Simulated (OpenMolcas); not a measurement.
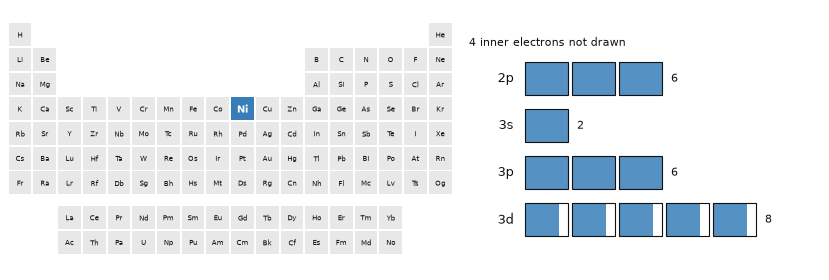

Left, the place of nickel in the periodic table; right, the outer shells of the leading configuration of the lowest level: a box for each of the 2l + 1 orbitals, shaded by the share of the shell that is filled, with the electron count at the right.

# Ni²⁺: multiconfigurational calculation

System: Ni²⁺, among 6 point charges of −0.5 e at 2.11 Å, octahedron (Oh), whose field is part of the energies.
Method: state-averaged SS-CASPT2, IPEA shift 0.25, imaginary shift 0.1 hartree, closed shells 3s 3p correlated, active space 8 electrons in the shell 3d, basis ANO-RCC-VDZP, DKH2 scalar Hamiltonian, spin-orbit coupling by RASSI with atomic mean-field integrals (OpenMolcas).

## Input file
```
&GATEWAY
Coord
1

Ni 0.0 0.0 0.0
Basis=ANO-RCC-VDZP
Group=XYZ
NoMove
AngMom=0.0 0.0 0.0
AMFI
XField
3 Angstrom 0
2.110000 0.000000 0.000000 -0.500000
0.000000 2.110000 0.000000 -0.500000
0.000000 0.000000 2.110000 -0.500000
&SEWARD
&RASSCF
FileOrb=start.orb
Symmetry=1
Spin=3
nActEl=8 0 0
Inactive=3 6
Ras2=5 0
CIRoot=10 10 1
SDav=10
CIMx=300
Iter=120 100
PrWF=0.3
OrbListing=Nothing
MaxOrb=0
>>> COPY $Project.JobIph JOB001
&RASSCF
FileOrb=start.orb
Symmetry=1
Spin=1
nActEl=8 0 0
Inactive=3 6
Ras2=5 0
CIRoot=15 15 1
SDav=15
CIMx=300
Iter=120 100
PrWF=0.3
OrbListing=Nothing
MaxOrb=0
>>> COPY $Project.JobIph JOB002
&RASSI
NrOfJobIphs=2 10 15
1 2 3 4 5 6 7 8 9 10
1 2 3 4 5 6 7 8 9 10 11 12 13 14 15
IphNames
JOB001
JOB002
EJob
SpinOrbit
DIPRint=1.0
SOCoupling=1000.0
Subsets=2
Property=9
'ANGMOM' 1 'ANGMOM' 2 'ANGMOM' 3 'MLTPL  1' 1 'MLTPL  1' 2 'MLTPL  1' 3
'AMFI' 1 'AMFI' 2 'AMFI' 3
SOProperty=3
'ANGMOM' 1 'ANGMOM' 2 'ANGMOM' 3
>>> COPY JOB001 $Project.JobIph
&CASPT2
Multistate=10 1 2 3 4 5 6 7 8 9 10
NoMult
Frozen=2 3
IPEA=0.25
Imaginary=0.1
MaxIter=60
WThr=0.0 0.3 0.05
PrWF=0.5
NoMix
>>> COPY JOB002 $Project.JobIph
&CASPT2
Multistate=15 1 2 3 4 5 6 7 8 9 10 11 12 13 14 15
NoMult
Frozen=2 3
IPEA=0.25
Imaginary=0.1
MaxIter=60
WThr=0.0 0.3 0.05
PrWF=0.5
NoMix
```

The file start.orb holds starting orbitals from an earlier step. A driver script formed the levels outside the program, from RASSI's spin-orbit matrix and the CASPT2 energies (for multi-state variants, the effective Hamiltonian), averaged over the components of each term or state. The log and the time are those of the CASPT2 step.

Hardware: 1 thread of Arm Neoverse V1, 24 GiB of memory available, shared host.

Run as:
```bash
OMP_NUM_THREADS=1 MOLCAS_MEM=1689 MOLCAS_PROJECT=a pymolcas a.inp > a.log  # once for each step of the input, in one work folder
```

## Output (extracts)
```
--- CASPT2 ---
Orbital specifications:
      -----------------------

      Symmetry species                           1   2
                                                ag  au
      Frozen orbitals                            2   3
      Inactive orbitals                          1   3
      Active orbitals                            5   0
      Secondary orbitals                         7  13
      Deleted orbitals                           0   0
      Number of basis functions                 15  19
Type of calculation                        SS-CASPT2
      Fock operator                              state-specific
      IPEA shift                                 0.25
      Real shift                                 0.00
      Imaginary shift                            0.10
      The input orbitals will be transformed to quasi-canonical
Reference energy:       -1519.6898701263
      E2 (Non-variational):      -0.4618184724
      Shift correction:          -0.0001239090
      E2 (Variational):          -0.4619423814
      Total energy:           -1520.1518125077
      Residual norm:              0.0000000471
      Reference weight:           0.93568
      Contributions to the CASPT2 correlation energy
      Active & Virtual Only:         -0.2295613916
      One Inactive Excited:          -0.1783034381
      Two Inactive Excited:          -0.0539536426
Reference energy:       -1519.6857516737
      E2 (Non-variational):      -0.4618966831
      Shift correction:          -0.0001243065
      E2 (Variational):          -0.4620209895
      Total energy:           -1520.1477726633
      Residual norm:              0.0000001060
      Reference weight:           0.93559
      Contributions to the CASPT2 correlation energy
      Active & Virtual Only:         -0.2295400865
      One Inactive Excited:          -0.1783803638
      Two Inactive Excited:          -0.0539762328
::    CASPT2 Root  1     Total energy:  -1520.15181251
::    CASPT2 Root  2     Total energy:  -1520.14777266
::    CASPT2 Root  3     Total energy:  -1520.14880224
::    CASPT2 Root  4     Total energy:  -1520.14808183
::    CASPT2 Root  5     Total energy:  -1520.14420558
::    CASPT2 Root  6     Total energy:  -1520.14434166
::    CASPT2 Root  7     Total energy:  -1520.14631820
::    CASPT2 Root  8     Total energy:  -1520.07301918
::    CASPT2 Root  9     Total energy:  -1520.07296988
::    CASPT2 Root 10     Total energy:  -1520.07298495
--- CASPT2 ---
Orbital specifications:
      -----------------------

      Symmetry species                           1   2
                                                ag  au
      Frozen orbitals                            2   3
      Inactive orbitals                          1   3
      Active orbitals                            5   0
      Secondary orbitals                         7  13
      Deleted orbitals                           0   0
      Number of basis functions                 15  19
Type of calculation                        SS-CASPT2
      Fock operator                              state-specific
      IPEA shift                                 0.25
      Real shift                                 0.00
      Imaginary shift                            0.10
      The input orbitals will be transformed to quasi-canonical
Reference energy:       -1519.6138501577
      E2 (Non-variational):      -0.4786252756
      Shift correction:          -0.0001335537
      E2 (Variational):          -0.4787588292
      Total energy:           -1520.0926089869
      Residual norm:              0.0000000644
      Reference weight:           0.93214
      Contributions to the CASPT2 correlation energy
      Active & Virtual Only:         -0.2369800071
      One Inactive Excited:          -0.1802177887
      Two Inactive Excited:          -0.0614274798
Reference energy:       -1519.6138501577
      E2 (Non-variational):      -0.4787097895
      Shift correction:          -0.0001337103
      E2 (Variational):          -0.4788434998
      Total energy:           -1520.0926936575
      Residual norm:              0.0000000687
      Reference weight:           0.93211
      Contributions to the CASPT2 correlation energy
      Active & Virtual Only:         -0.2370549536
      One Inactive Excited:          -0.1802275498
      Two Inactive Excited:          -0.0614272861
::    CASPT2 Root  1     Total energy:  -1520.09260899
::    CASPT2 Root  2     Total energy:  -1520.09269366
::    CASPT2 Root  3     Total energy:  -1520.09036600
::    CASPT2 Root  4     Total energy:  -1520.09039170
::    CASPT2 Root  5     Total energy:  -1520.09041568
::    CASPT2 Root  6     Total energy:  -1520.04819398
::    CASPT2 Root  7     Total energy:  -1520.04284510
::    CASPT2 Root  8     Total energy:  -1520.04360548
::    CASPT2 Root  9     Total energy:  -1520.04324462
::    CASPT2 Root 10     Total energy:  -1520.04551284
::    CASPT2 Root 11     Total energy:  -1520.04551005
::    CASPT2 Root 12     Total energy:  -1520.04344807
::    CASPT2 Root 13     Total energy:  -1520.04387310
::    CASPT2 Root 14     Total energy:  -1520.04369065
::    CASPT2 Root 15     Total energy:  -1519.91148119
```

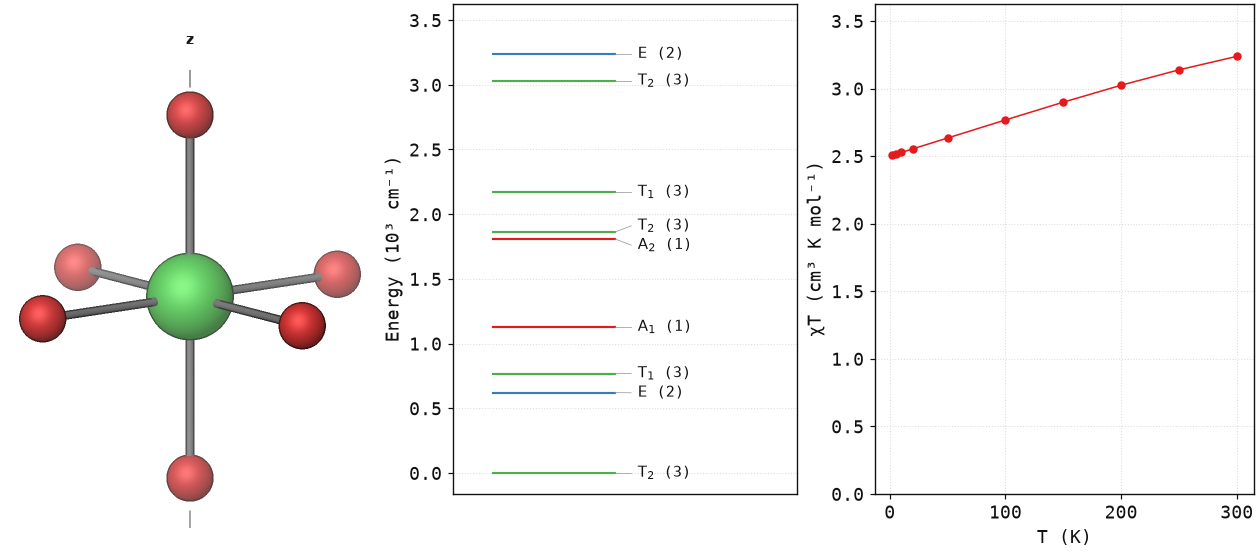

Ni²⁺ (3d⁸) among 6 point charges of −0.5 e at 2.11 Å, arranged as: octahedron (Oh), with its levels and susceptibility. Labels give the representation in O, Td, D4 or D3 as the site allows (double group for half-integer spin) where it could be assigned and, in brackets, the degeneracy; spin-free states, where drawn, share the zero of the spin-orbit levels. Powder susceptibility by Van Vleck's formula. The ground level is T₂, 3-fold degenerate, 100 % from states of spin multiplicity 3. The next level lies at 621 cm⁻¹ (E). χT is 2.51 cm³ K mol⁻¹ at 2 K and 3.24 at 300 K, an effective moment of 5.09 μB.

## Summary

- outcome: converged; degenerate states are split by up to 464 cm⁻¹
- energy of the lowest spin-free term: −1520.15181 hartree
- energy of the lowest spin-orbit level: −1520.15489 hartree
- CASPT2 correlation energy: −0.4619 hartree
- largest spread among components of a term: 463.7 cm⁻¹
- lowest reference weight: 0.927
- wall time: 1.8 s

## Notes

The components of ³T1, which symmetry makes degenerate, are split by 464 cm⁻¹ in CASPT2, and those of 3 more by over 50 cm⁻¹. This is an artefact; the levels of such states rest on averages and are uncertain by about as much. Caveats: point charges lack covalency, field too small at true ligand charges.
